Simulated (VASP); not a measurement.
# The crystal structure of EuTiO₃

EuTiO₃, cubic, space group Pm3̄m (No. 221); a = 3.919 Å. This is the relaxed structure, by PBEsol+U in VASP.

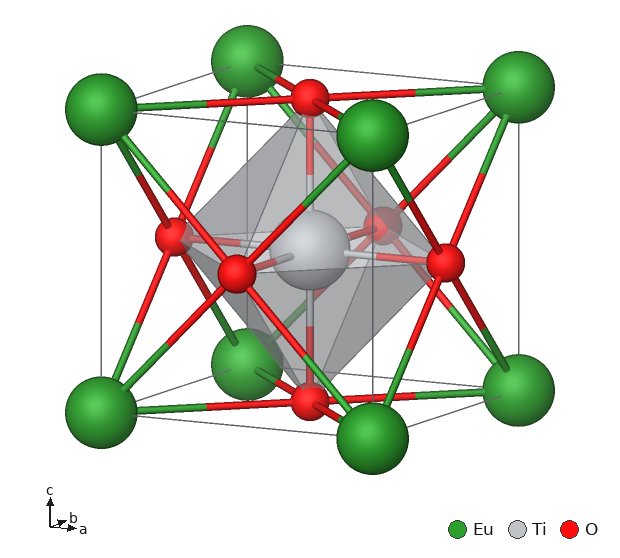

The Ti atoms sit inside the shaded polyhedra. The frame is the conventional cell.

Around each Eu lie twelve O, at the corners of a regular cuboctahedron, 2.77 Å away. Around each Ti lie six O, at the corners of a regular octahedron, 1.96 Å away. The EuO₁₂ cuboctahedra share faces and corners with one another. The TiO₆ octahedra share corners with one another. Each O is bound to four Eu and two Ti. The bonds link all atoms into one three-dimensional net.

The conventional cell holds 1 formula unit in 60.2 Å³, which makes a density of 6.84 g/cm³.

The run (VASP, cell relaxation, PBEsol+U, spin-polarised, EuTiO3, 5 atoms, k-mesh 6×6×6, cutoff 520 eV) took 3.7 min on 4 MPI ranks of AMD EPYC 7R43 (Zen 3), shared host.
